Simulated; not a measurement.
# Cu: tests of the settings, part 2 of 2

This session on Cu sets out to see how the mixing preconditioner moves the results, then test the SCF method.

DFT r2SCAN, scalar-relativistic, plane waves, PAW. Earlier steps stand in the parts before.

## Step 8: SCF method: broyden

input.yaml reads:

```yaml
crystal:
  lattice:
    - [-1.44279332, 1.44279332, 1.37608145]
    - [1.44279332, -1.44279332, 1.37608145]
    - [1.44279332, 1.44279332, -1.37608145]
  atoms:
    - { symbol: Cu, position: [0.0, 0.0, 0.0] }
basis:
  ecutwfc: 500
kpoints:
  mp_grid: { grid: [20, 20, 20] }
hamiltonian:
  xc: r2scan
scf:
  occupations: { method: gaussian, width: 0.1 }
  mixing: { algorithm: broyden }
  max_iter: 120
  lower_state_search: "off"
  initial_density: { chi_scale: 0, normalization: atom }
output:
  forces: true
  stress: true
  eigenvalues: true
```

Started as:

```
$ dft run input.yaml --threads 1 --pin off --max-ram 2560MiB --backend cpu --events-out ev --progress --plain --runs-dir out
```

The log of the run, cut to the lines that bear on the results:

```text
Warning: RAYON_NUM_THREADS=1 ignored (pool sized by the plan → 1); use --threads N
[...]
Pseudopotentials: kind: paw
Pseudopotential: Cu, paw, valence charge 19, recommended cutoff 500 eV (meta_gga), Cu.paw
Functional definition: r2SCAN
[...]
Crystal: 1 atoms, lattice volume = 11.458 Å³
Basis set: ecut = 500 eV, 313 PW (Γ), exchange–correlation on 72×72×72 points (64 copies of the dense FFT grid, shifted against one another)
Bands: 14, of which v1, the nominal top of the filled ones, is band 10 counted from 1 (9 counted from 0)
Symmetry: 16 space group operations
Space group: I4/mmm (ITA 139), of the structure as read, at distance tolerance 2.3e-5 Å
k-points: 641 of 8000
[...]
SCF iter   1: F=-6629.430877 eV  HF=-6631.717011 eV  |F-HF|=2.29e0  |Δ(HF+E_count)|=         —  Δρ=2.04e-1  dr2=2.96e0  dr2_τ=5.20e-3  ethr=3.10e-3  ⟨swp⟩=5.1  Hψ=46251  notcnv=0
[...]
SCF iter   9: F=-6631.200991 eV  HF=-6631.200991 eV  |F-HF|=1.39e-8  |Δ(HF+E_count)|=   9.67e-9  Δρ=1.72e-5  dr2=1.75e-8  dr2_τ=1.51e-10  ethr=5.26e-10  ⟨swp⟩=3.0  Hψ=21379  notcnv=0
[...]
SCF converged after 9 iterations
Stability not checked: this state was not tested for a lower state beside it, because the mixer in use, unlike msr1, does not test its closes by its own steps (another_mixer; see scf.mixing.algorithm and scf.lower_state_search)
Free energy (F): -6631.200991 eV
[...]
E sigma→0 (E₀):  -6631.199869 eV
Entropy (-TS):   -0.002243 eV (-2.243 meV/atom)
Fermi energy:    17.222125 eV
[...]
--- Forces (eV/Å), atoms counted from 1 ---
  atom   1  Cu     0.00000000     0.00000000     0.00000000
[...]
--- Stress (GPa, compression-positive) ---
        0.402952       0.000000       0.000000
        0.000000       0.402952      -0.000000
        0.000000       0.000000       0.069493
  P = ⅓ Tr σ = 0.2918 GPa (2.918 kbar)
--- Band table (eV; the first three rows and the last of 641) ---
  k-point 0: bands = ["-99.3034", "-55.0579", "-55.0532", "-55.0532", "7.2500", "13.8039", "13.9995", "13.9995", "14.8756", "15.0811", "43.0610", "43.0610", "44.3988", "47.0925"]
[...]
```

Wall time 25 s (1 thread of Arm Neoverse N1, shared host); peak memory 0.39 GiB.

Read-out: -6631.1999 eV/atom at zero smearing, pressure 0.29 GPa and no gap on the mesh.

## Step 9: SCF method set to msr1

input.yaml: that of step 8 with these lines changed.

```diff
@@ -15,3 +15,3 @@
   occupations: { method: gaussian, width: 0.1 }
-  mixing: { algorithm: broyden }
+  mixing: { algorithm: msr1 }
   max_iter: 120
```

Started as:

```
$ dft run input.yaml --threads 1 --pin off --max-ram 2560MiB --backend cpu --events-out ev --progress --plain --runs-dir out
```

The log of the run, cut to the lines that bear on the results:

```text
Warning: RAYON_NUM_THREADS=1 ignored (pool sized by the plan → 1); use --threads N
[...]
Pseudopotentials: kind: paw
Pseudopotential: Cu, paw, valence charge 19, recommended cutoff 500 eV (meta_gga), Cu.paw
Functional definition: r2SCAN
[...]
Crystal: 1 atoms, lattice volume = 11.458 Å³
Basis set: ecut = 500 eV, 313 PW (Γ), exchange–correlation on 72×72×72 points (64 copies of the dense FFT grid, shifted against one another)
Bands: 14, of which v1, the nominal top of the filled ones, is band 10 counted from 1 (9 counted from 0)
Symmetry: 16 space group operations
Space group: I4/mmm (ITA 139), of the structure as read, at distance tolerance 2.3e-5 Å
k-points: 641 of 8000
[...]
SCF iter   1: F=-6629.430877 eV  HF=-6631.717011 eV  |F-HF|=2.29e0  |Δ(HF+E_count)|=         —  Δρ=2.04e-1  dr2=2.96e0  dr2_τ=5.20e-3  ethr=3.10e-3  ⟨swp⟩=5.1  Hψ=46251  notcnv=0
[...]
SCF iter   8: F=-6631.200991 eV  HF=-6631.200991 eV  |F-HF|=1.80e-9  |Δ(HF+E_count)|=   2.22e-8  Δρ=9.20e-6  dr2=5.40e-9  dr2_τ=1.10e-10  ethr=5.26e-10  ⟨swp⟩=6.7  Hψ=43234  notcnv=0
[...]
SCF converged after 8 iterations
Free energy (F): -6631.200991 eV
[...]
E sigma→0 (E₀):  -6631.199869 eV
Entropy (-TS):   -0.002243 eV (-2.243 meV/atom)
Fermi energy:    17.222016 eV
[...]
--- Forces (eV/Å), atoms counted from 1 ---
  atom   1  Cu     0.00000000     0.00000000     0.00000000
[...]
--- Stress (GPa, compression-positive) ---
        0.403908       0.000000      -0.000000
        0.000000       0.403908       0.000000
        0.000000       0.000000       0.070395
  P = ⅓ Tr σ = 0.2927 GPa (2.927 kbar)
--- Band table (eV; the first three rows and the last of 641) ---
  k-point 0: bands = ["-99.3036", "-55.0581", "-55.0534", "-55.0534", "7.2500", "13.8037", "13.9993", "13.9993", "14.8754", "15.0809", "43.0610", "43.0610", "44.3988", "47.0924"]
[...]
```

Run time: 23 s. Hardware: 1 thread of Arm Neoverse N1, shared host; peak memory 0.39 GiB.

Read-out: -6631.1999 eV/atom at zero smearing, pressure 0.29 GPa and no gap on the mesh.

## Step 10: SCF method: direct-min

input.yaml: that of step 9 with these lines changed.

```diff
@@ -15,6 +15,3 @@
   occupations: { method: gaussian, width: 0.1 }
-  mixing: { algorithm: msr1 }
-  max_iter: 120
-  lower_state_search: "off"
-  initial_density: { chi_scale: 0, normalization: atom }
+  algorithm: direct_min
 output:
```

Started as:

```
$ dft run input.yaml --threads 1 --pin off --max-ram 2560MiB --backend cpu --events-out ev --progress --plain --runs-dir out
```

The log of the run, cut to the lines that bear on the results:

```text
Warning: RAYON_NUM_THREADS=1 ignored (pool sized by the plan → 1); use --threads N
[...]
Pseudopotentials: kind: paw
Pseudopotential: Cu, paw, valence charge 19, recommended cutoff 500 eV (meta_gga), Cu.paw
Functional definition: r2SCAN
[...]
Crystal: 1 atoms, lattice volume = 11.458 Å³
Basis set: ecut = 500 eV, 313 PW (Γ), exchange–correlation on 72×72×72 points (64 copies of the dense FFT grid, shifted against one another)
Bands: 14, of which v1, the nominal top of the filled ones, is band 10 counted from 1 (9 counted from 0)
Symmetry: 16 space group operations
Space group: I4/mmm (ITA 139), of the structure as read, at distance tolerance 2.3e-5 Å
k-points: 641 of 8000
[...]
SCF iter   1: F=—  HF=-6631.218965 eV  |F-HF|=—  |Δ(HF+E_count)|=         —  Δρ=3.94e-2  dr2=9.70e-2  dr2_τ=7.38e-4  ethr=1.77e-3  ⟨swp⟩=7.7  Hψ=40907  notcnv=0
[...]
SCF converged after 5 iterations
Stability not checked: this state was not tested for a lower state beside it, because a direct minimisation reached the state, and no test of it is asked (direct_minimisation; see scf.lower_state_search)
Free energy (F): -6631.200991 eV
[...]
E sigma→0 (E₀):  -6631.199869 eV
Entropy (-TS):   -0.002243 eV (-2.243 meV/atom)
Fermi energy:    17.222039 eV
[...]
--- Forces (eV/Å), atoms counted from 1 ---
  atom   1  Cu     0.00000000     0.00000000     0.00000000
[...]
--- Stress (GPa, compression-positive) ---
        0.403575       0.000000       0.000000
        0.000000       0.403575      -0.000000
        0.000000      -0.000000       0.070097
  P = ⅓ Tr σ = 0.2924 GPa (2.924 kbar)
--- Band table (eV; the first three rows and the last of 641) ---
  k-point 0: bands = ["-99.3035", "-55.0580", "-55.0533", "-55.0533", "7.2501", "13.8038", "13.9993", "13.9993", "14.8755", "15.0809", "43.0610", "43.0610", "44.3988", "47.0924"]
[...]
```

Run time: 47 s. Hardware: 1 thread of Arm Neoverse N1, shared host; peak memory 0.63 GiB.

This run gives -6631.1999 eV/atom at zero smearing, pressure 0.29 GPa and no gap on the mesh.

## Step 11: SCF method set to davidson

input.yaml: that of step 10 with these lines changed.

```diff
@@ -15,3 +15,3 @@
   occupations: { method: gaussian, width: 0.1 }
-  algorithm: direct_min
+  eigensolver: { kind: davidson }
 output:
```

Started as:

```
$ dft run input.yaml --threads 1 --pin off --max-ram 2560MiB --backend cpu --events-out ev --progress --plain --runs-dir out
```

The log of the run, cut to the lines that bear on the results:

```text
Warning: RAYON_NUM_THREADS=1 ignored (pool sized by the plan → 1); use --threads N
[...]
Pseudopotentials: kind: paw
Pseudopotential: Cu, paw, valence charge 19, recommended cutoff 500 eV (meta_gga), Cu.paw
Functional definition: r2SCAN
[...]
Crystal: 1 atoms, lattice volume = 11.458 Å³
Basis set: ecut = 500 eV, 313 PW (Γ), exchange–correlation on 72×72×72 points (64 copies of the dense FFT grid, shifted against one another)
Bands: 14, of which v1, the nominal top of the filled ones, is band 10 counted from 1 (9 counted from 0)
Symmetry: 16 space group operations
Space group: I4/mmm (ITA 139), of the structure as read, at distance tolerance 2.3e-5 Å
k-points: 641 of 8000
[...]
SCF iter   1: F=—  HF=-6631.218965 eV  |F-HF|=—  |Δ(HF+E_count)|=         —  Δρ=3.94e-2  dr2=9.70e-2  dr2_τ=7.38e-4  ethr=1.77e-3  ⟨swp⟩=7.7  Hψ=40907  notcnv=0
[...]
SCF iter   8: F=-6631.200991 eV  HF=-6631.200991 eV  |F-HF|=5.03e-8  |Δ(HF+E_count)|=   8.91e-8  Δρ=1.90e-5  dr2=2.28e-8  dr2_τ=2.43e-10  ethr=5.11e-10  ⟨swp⟩=3.9  Hψ=19523  notcnv=0
the search or the solves at the SCF's close seem to have found levels that the self-consistency loop had missed (the run counts 1). By its estimate they hold under 1e-12 electrons; where the run keeps them, the occupations were computed again with them
[...]
SCF converged after 8 iterations
Free energy (F): -6631.200991 eV
[...]
E sigma→0 (E₀):  -6631.199869 eV
Entropy (-TS):   -0.002243 eV (-2.243 meV/atom)
Fermi energy:    17.221887 eV
[...]
--- Forces (eV/Å), atoms counted from 1 ---
  atom   1  Cu     0.00000000     0.00000000    -0.00000000
[...]
--- Stress (GPa, compression-positive) ---
        0.404282       0.000000      -0.000000
        0.000000       0.404282       0.000000
       -0.000000       0.000000       0.070797
  P = ⅓ Tr σ = 0.2931 GPa (2.931 kbar)
--- Band table (eV; the first three rows and the last of 641) ---
  k-point 0: bands = ["-99.3038", "-55.0583", "-55.0536", "-55.0536", "7.2500", "13.8035", "13.9991", "13.9991", "14.8752", "15.0807", "43.0610", "43.0610", "44.3988", "47.0924"]
[...]
```

Run time: 30 s. Hardware: 1 thread of Arm Neoverse N1, shared host; peak memory 0.37 GiB.

Result: -6631.1999 eV/atom at zero smearing, pressure 0.29 GPa and no gap on the mesh.

## Step 12: Summary: the SCF method

Broyden and MSR1 are mixers and start from plain atomic densities here; direct minimisation and the Davidson eigensolver start from the program's default start, so the two pairs are not like for like.

```
SCF method  converged  SCF cycles  energy above the lowest (meV/atom)  CPU time
   broyden        yes           9                                0.00      25 s
      msr1        yes           8                                0.00      23 s
direct-min        yes           5                                0.00      47 s
  davidson        yes           8                                0.00      30 s
```

The times were taken beside other jobs on the same host; read them as orders of magnitude.

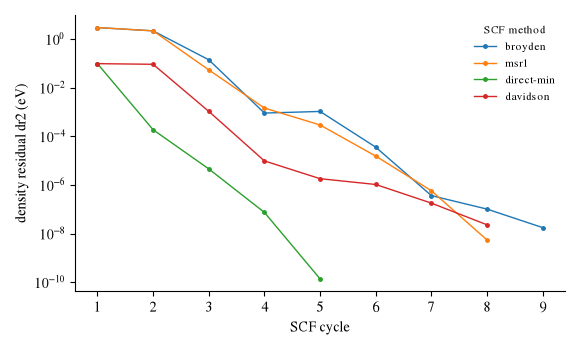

Density residual by cycle (the first 60 at most).

## Step 13: Summary of results

The summary covers parts 1 to 2.

```
                            quantity              value
fewest cycles, mixing preconditioner        7 with ldos
           fewest cycles, SCF method  5 with direct-min
```

In words: For the mixing preconditioner, the fewest cycles, 7, come with ldos; the most, 9, with kerker. The converged energies agree, as they must where the state is the same. Cycles by SCF method: 5 for direct-min, up to 9 for broyden. Cycles differ in cost: the least time, 23 s, goes to msr1, and the two pairs had different starts.
